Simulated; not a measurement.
# SiGeHO (quartet): correlated methods under varied settings

What do other methods and options give for SiGeHO (quartet) at this geometry, and how long do they take?

Program: an electronic-structure code, Gaussian basis. Level of theory: the settings change from run to run. These are calculated values, not measurements.

24 further runs of the same task are left out: 12 that didn't finish, 12 set aside as unsound or not needed. Runs told in other sessions of the task aren't counted.

### 1 The system

The geometry is a PBE0/def2-TZVP stationary point (not a proven minimum). No spin-orbit coupling is included. The filled d shell of Ge may be among the frozen orbitals whatever the setting's name suggests.

4 atoms, charge 0, spin multiplicity 4.

Atoms are counted from 1 here; the program's logs count them from 0.

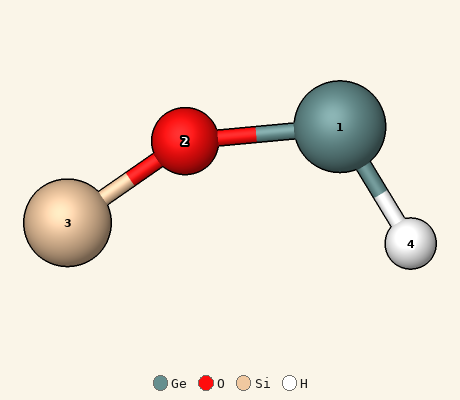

The geometry (germanium teal, oxygen red, silicon light orange, hydrogen white); atoms are numbered from 1 in the order of the file.

### 2 BCCD(T)/cc-pVDZ

The input, in.yaml:

```yaml
crystal:
  periodic: [false, false, false]
  atoms:
    - {symbol: Ge, position_ang: [0.000000, 0.004847, 1.021232]}
    - {symbol: O, position_ang: [0.000000, -0.359730, -0.718378]}
    - {symbol: Si, position_ang: [0.000000, 0.137734, -2.282184]}
    - {symbol: H, position_ang: [0.000000, 1.522968, 1.396565]}
basis:
  gaussian: {orbitals: cc-pVDZ}
magnetization: {spin_polarized: false, initial_magnetization: 3}
hamiltonian: {xc: {name: PBE0}}
correlation: {method: bccd_t, electrons: outside_noble_gas, diis_vectors: 1}
```

The run is started by

```console
dft run in.yaml --threads 1 --pin off --events-out ev --progress --plain --max-ram 2393MiB
```

Output, cut to the lines that bear on the results:

```text
Functional definition: PBE0
  name "PBE0"
  cite "Adamo & Barone, J. Chem. Phys. 110, 6158 (1999) doi:10.1063/1.478522"
  cite "Perdew, Burke & Ernzerhof, Phys. Rev. Lett. 77, 3865 (1996) doi:10.1103/PhysRevLett.77.3865"
  parent pbe
[...]
683 factors; integrals over basis functions are off by at most 1.1e-3 eV
[...]
mean field -66442.38208439 eV, -2441.7125053371 hartree, gradient 5.3e-6 eV, S^2 3.750000; 2 other end points of the search recorded, 0 dependent functions left out
[...]
20 core orbitals not correlated: weight in the atoms' cores, before any rotation towards them, 0.992 or more for the frozen orbitals, at most 0.007 for the correlated occupied ones
reference -66385.12973348 eV, -2439.6085202484 hartree; 9, 6 occupied and 35, 38 virtual orbitals, 683 factors
second order -9.05126087 eV of doubles, -0.48314255 eV of singles
cycle   1  -9.20530128 eV  change    3.2e-1 eV  update   1.3e-1
[...]
cycle  23  -9.72684624 eV  change    1.4e-5 eV  update   1.3e-5
perturbative correction -0.32357790 eV, -0.0118912685 hartree
Total energy: -66395.18015762 eV, -2439.9778665232 hartree
```

It took 16 s on 1 thread of AMD EPYC 7R43, shared host.

From the report: correlation -10.0504 eV; largest double amplitude 0.08.

### 3 CCSD on ROHF/6-31G

Edit in.yaml of step 2 so:

```diff
@@ -8,5 +8,5 @@
 basis:
-  gaussian: {orbitals: cc-pVDZ}
+  gaussian: {orbitals: 6-31G}
 magnetization: {spin_polarized: false, initial_magnetization: 3}
-hamiltonian: {xc: {name: PBE0}}
-correlation: {method: bccd_t, electrons: outside_noble_gas, diis_vectors: 1}
+correlation: {method: ccsd, electrons: outside_noble_gas}
+scf: {omitted_lower_state_checks: [cluster_reference]}
```

The command is unchanged.

Output, cut to the lines that bear on the results:

```text
Functional definition: HF
  name "HF"
  cite "Fock, Z. Phys. 61, 126 (1930) doi:10.1007/BF01340294"
  parent pbe
[...]
500 factors; integrals over basis functions are off by at most 5.0e-4 eV
[...]
mean field -66376.02037539 eV, -2439.2737575129 hartree, gradient 2.1e-6 eV, S^2 3.750000; 10 other end points of the search recorded, 0 dependent functions left out
20 core orbitals not correlated: weight in the atoms' cores, before any rotation towards them, 0.988 or more for the frozen orbitals, at most 0.010 for the correlated occupied ones
reference -66376.02037539 eV, -2439.2737575129 hartree; 9, 6 occupied and 24, 27 virtual orbitals, 500 factors
second order -5.13678317 eV of doubles, -0.03917225 eV of singles
cycle   1  -5.20086108 eV  change   -2.4e-2 eV  update   1.1e-1
[...]
cycle  13  -5.62352295 eV  change   -1.6e-5 eV  update   1.7e-5
Total energy: -66381.64389833 eV, -2439.4804181695 hartree
Checks for a lower state left out: cluster_reference
```

Run time: 3.9 s. Hardware: 1 thread of AMD EPYC 7R43, shared host.

From the report: correlation -5.6235 eV; T1 0.028; largest double amplitude 0.07.

### 4 MRCISD+Q(relaxed)(3,5)/STO-3G

Edit in.yaml of step 3 so:

```diff
@@ -8,5 +8,4 @@
 basis:
-  gaussian: {orbitals: 6-31G}
+  gaussian: {orbitals: STO-3G, fitting: {mean_field: def2-universal-jkfit}}
 magnetization: {spin_polarized: false, initial_magnetization: 3}
-correlation: {method: ccsd, electrons: outside_noble_gas}
-scf: {omitted_lower_state_checks: [cluster_reference]}
+correlation: {method: fic_mrcisd_q_relaxed, electrons: valence, active_space: {window: {electrons: 3, orbitals: 5}, states: [{multiplicity: 4, weights: [1, 1, 0.5, 0.5]}]}}
```

Same command.

Output:

```text
Functional definition: HF
  name "HF"
  cite "Fock, Z. Phys. 61, 126 (1930) doi:10.1007/BF01340294"
  parent pbe
  exchange = exact_x
  correlation = 0
489 factors; integrals over basis functions are off by at most 1.6e-2 eV
mean field evaluation 1: about -65622.3404 eV, gradient 1.8e1 eV
mean field evaluation 2: about -65623.1028 eV, gradient 1.5e1 eV
mean field evaluation 4: about -65624.0792 eV, gradient 8.7e-1 eV
mean field evaluation 8: about -65617.9674 eV, gradient 2.7e1 eV
mean field evaluation 16: about -65623.8763 eV, gradient 2.2e-6 eV
mean field evaluation 32: about -65623.9825 eV, gradient 4.1e-1 eV
mean field evaluation 64: about -65621.2132 eV, gradient 1.5e-5 eV
mean field -65624.08652800 eV, -2411.6406983005 hartree, gradient 1.5e-6 eV, S^2 3.750000; 14 other end points of the search recorded, 0 dependent functions left out
[... 1 line left out ...]
state -65623.99046946 eV, -2411.6371682143 hartree
state -65623.81849736 eV, -2411.6308483564 hartree
state -65617.98182097 eV, -2411.4163544550 hartree
state -65617.35325213 eV, -2411.3932549764 hartree
contracted CI cycle   1: correlation 0.00000000 eV, 0.0000000000 hartree, residual 1.14e1 eV
contracted CI cycle   2: correlation -2.54387866 eV, -0.0934858165 hartree, residual 3.28e0 eV
contracted CI cycle   3: correlation -2.91327552 eV, -0.1070609006 hartree, residual 1.19e0 eV
contracted CI cycle   4: correlation -2.96062789 eV, -0.1088010680 hartree, residual 4.05e-1 eV
contracted CI cycle   5: correlation -2.96674819 eV, -0.1090259851 hartree, residual 1.75e-1 eV
contracted CI cycle   6: correlation -2.96812933 eV, -0.1090767411 hartree, residual 8.54e-2 eV
contracted CI cycle   7: correlation -2.96843311 eV, -0.1090879046 hartree, residual 4.35e-2 eV
contracted CI cycle   8: correlation -2.96850010 eV, -0.1090903665 hartree, residual 2.04e-2 eV
contracted CI cycle   9: correlation -2.96851366 eV, -0.1090908648 hartree, residual 8.69e-3 eV
contracted CI cycle  10: correlation -2.96851597 eV, -0.1090909499 hartree, residual 4.24e-3 eV
contracted CI cycle  11: correlation -2.96851644 eV, -0.1090909669 hartree, residual 1.91e-3 eV
state -65623.99046946 eV, -2411.6371682143 hartree; corrected -65627.24231597 eV, -2411.7566713693 hartree
contracted CI cycle   1: correlation 0.00000000 eV, 0.0000000000 hartree, residual 1.10e1 eV
contracted CI cycle   2: correlation -2.49122873 eV, -0.0915509673 hartree, residual 2.94e0 eV
contracted CI cycle   3: correlation -2.77768150 eV, -0.1020779122 hartree, residual 1.04e0 eV
contracted CI cycle   4: correlation -2.81452056 eV, -0.1034317230 hartree, residual 3.33e-1 eV
contracted CI cycle   5: correlation -2.81838491 eV, -0.1035737352 hartree, residual 1.28e-1 eV
contracted CI cycle   6: correlation -2.81900026 eV, -0.1035963488 hartree, residual 6.07e-2 eV
contracted CI cycle   7: correlation -2.81911663 eV, -0.1036006252 hartree, residual 3.19e-2 eV
contracted CI cycle   8: correlation -2.81914123 eV, -0.1036015294 hartree, residual 1.57e-2 eV
contracted CI cycle   9: correlation -2.81914685 eV, -0.1036017360 hartree, residual 6.03e-3 eV
contracted CI cycle  10: correlation -2.81914804 eV, -0.1036017796 hartree, residual 2.70e-3 eV
contracted CI cycle  11: correlation -2.81914824 eV, -0.1036017869 hartree, residual 1.20e-3 eV
state -65623.81849736 eV, -2411.6308483564 hartree; corrected -65626.89192883 eV, -2411.7437948794 hartree
contracted CI cycle   1: correlation 0.00000000 eV, 0.0000000000 hartree, residual 1.23e1 eV
contracted CI cycle   2: correlation -4.21120046 eV, -0.1547587623 hartree, residual 3.25e0 eV
contracted CI cycle   3: correlation -4.53657843 eV, -0.1667161822 hartree, residual 3.01e0 eV
contracted CI cycle   4: correlation -4.64683592 eV, -0.1707680701 hartree, residual 2.02e0 eV
contracted CI cycle   5: correlation -4.59814194 eV, -0.1689785996 hartree, residual 9.78e-1 eV
contracted CI cycle   6: correlation -4.62209392 eV, -0.1698588185 hartree, residual 5.77e-1 eV
[... 470 lines left out ...]
contracted CI cycle 108: correlation -4.65327368 eV, -0.1710046536 hartree, residual 3.41e-2 eV
contracted CI cycle 109: correlation -4.65331453 eV, -0.1710061550 hartree, residual 1.64e-2 eV
contracted CI cycle 110: correlation -4.65331431 eV, -0.1710061467 hartree, residual 1.61e-2 eV
contracted CI cycle 111: correlation -4.65332264 eV, -0.1710064531 hartree, residual 1.14e-2 eV
contracted CI cycle 112: correlation -4.65332648 eV, -0.1710065940 hartree, residual 5.00e-3 eV
contracted CI cycle 113: correlation -4.65332697 eV, -0.1710066122 hartree, residual 5.23e-3 eV
contracted CI cycle 114: correlation -4.65332483 eV, -0.1710065332 hartree, residual 2.18e-2 eV
contracted CI cycle 115: correlation -4.65332738 eV, -0.1710066271 hartree, residual 1.83e-3 eV
contracted CI cycle 116: correlation -4.65332750 eV, -0.1710066314 hartree, residual 9.30e-4 eV
contracted CI cycle 117: correlation -4.65332760 eV, -0.1710066351 hartree, residual 3.94e-3 eV
contracted CI cycle 118: correlation -4.65332744 eV, -0.1710066293 hartree, residual 9.38e-3 eV
contracted CI cycle 119: correlation -4.65332754 eV, -0.1710066329 hartree, residual 4.27e-4 eV
contracted CI cycle 120: correlation -4.65332755 eV, -0.1710066332 hartree, residual 3.33e-4 eV
contracted CI cycle 121: correlation -4.65332755 eV, -0.1710066334 hartree, residual 2.28e-4 eV
contracted CI cycle 122: correlation -4.65332755 eV, -0.1710066333 hartree, residual 2.05e-4 eV
contracted CI cycle 123: correlation -4.65332755 eV, -0.1710066334 hartree, residual 1.72e-4 eV
contracted CI cycle 124: correlation -4.65332755 eV, -0.1710066335 hartree, residual 1.10e-4 eV
contracted CI cycle 125: correlation -4.65332755 eV, -0.1710066335 hartree, residual 1.02e-4 eV
contracted CI cycle 126: correlation -4.65332755 eV, -0.1710066334 hartree, residual 1.88e-4 eV
contracted CI cycle 127: correlation -4.65332755 eV, -0.1710066335 hartree, residual 4.58e-5 eV
contracted CI cycle 128: correlation -4.65332755 eV, -0.1710066335 hartree, residual 2.34e-5 eV
state -65618.10154186 eV, -2411.4207541166 hartree; corrected -65625.91174849 eV, -2411.7077739165 hartree
contracted CI cycle   1: correlation -0.00000000 eV, -0.0000000000 hartree, residual 1.11e1 eV
contracted CI cycle   2: correlation -3.34457893 eV, -0.1229110087 hartree, residual 2.82e0 eV
contracted CI cycle   3: correlation -3.63684991 eV, -0.1336517689 hartree, residual 1.13e0 eV
contracted CI cycle   4: correlation -3.68507672 eV, -0.1354240716 hartree, residual 4.90e-1 eV
contracted CI cycle   5: correlation -3.69744415 eV, -0.1358785664 hartree, residual 2.82e-1 eV
contracted CI cycle   6: correlation -3.70100262 eV, -0.1360093377 hartree, residual 1.56e-1 eV
contracted CI cycle   7: correlation -3.70218164 eV, -0.1360526659 hartree, residual 9.38e-2 eV
contracted CI cycle   8: correlation -3.70272004 eV, -0.1360724516 hartree, residual 7.05e-2 eV
contracted CI cycle   9: correlation -3.70302151 eV, -0.1360835304 hartree, residual 5.36e-2 eV
contracted CI cycle  10: correlation -3.70320401 eV, -0.1360902371 hartree, residual 4.24e-2 eV
contracted CI cycle  11: correlation -3.70333724 eV, -0.1360951335 hartree, residual 3.60e-2 eV
contracted CI cycle  12: correlation -3.70338444 eV, -0.1360968679 hartree, residual 1.86e-2 eV
contracted CI cycle  13: correlation -3.70339858 eV, -0.1360973874 hartree, residual 1.07e-2 eV
contracted CI cycle  14: correlation -3.70339953 eV, -0.1360974226 hartree, residual 5.44e-3 eV
contracted CI cycle  15: correlation -3.70339646 eV, -0.1360973096 hartree, residual 3.07e-2 eV
contracted CI cycle  16: correlation -3.70340262 eV, -0.1360975359 hartree, residual 5.46e-3 eV
contracted CI cycle  17: correlation -3.70340432 eV, -0.1360975985 hartree, residual 8.59e-3 eV
contracted CI cycle  18: correlation -3.70340734 eV, -0.1360977094 hartree, residual 5.18e-3 eV
contracted CI cycle  19: correlation -3.70340833 eV, -0.1360977458 hartree, residual 2.94e-3 eV
contracted CI cycle  20: correlation -3.70340860 eV, -0.1360977558 hartree, residual 1.66e-3 eV
contracted CI cycle  21: correlation -3.70340868 eV, -0.1360977585 hartree, residual 7.56e-4 eV
state -65617.17273628 eV, -2411.3866211413 hartree; corrected -65621.66495013 eV, -2411.5517069554 hartree
state -65623.98815475 eV, -2411.6370831504 hartree; corrected -65627.22555538 eV, -2411.7560554291 hartree
state -65623.81287894 eV, -2411.6306418830 hartree; corrected -65626.88164321 eV, -2411.7434168897 hartree
state -65618.10154186 eV, -2411.4207541166 hartree; corrected -65625.91174849 eV, -2411.7077739165 hartree
state -65617.17273628 eV, -2411.3866211413 hartree; corrected -65621.66495013 eV, -2411.5517069554 hartree
WARN: the results are in doubt because another end's mean lies 0.013 eV lower, and its corrected mean 1.526 eV higher
Total energy: -65625.96518263 eV, -2411.7097375849 hartree
In doubt: another end's mean lies 0.013 eV lower, and its corrected mean 1.526 eV higher
```

It took 21 s on 1 thread of AMD EPYC 7R43, shared host.

From the report: 6 determinants; active occupations (of the averaged states) 1.00, 0.72, 0.56, 0.45, 0.27. The program marks this result as in doubt; its last lines say why.

(Continued in part 2 of 2.)
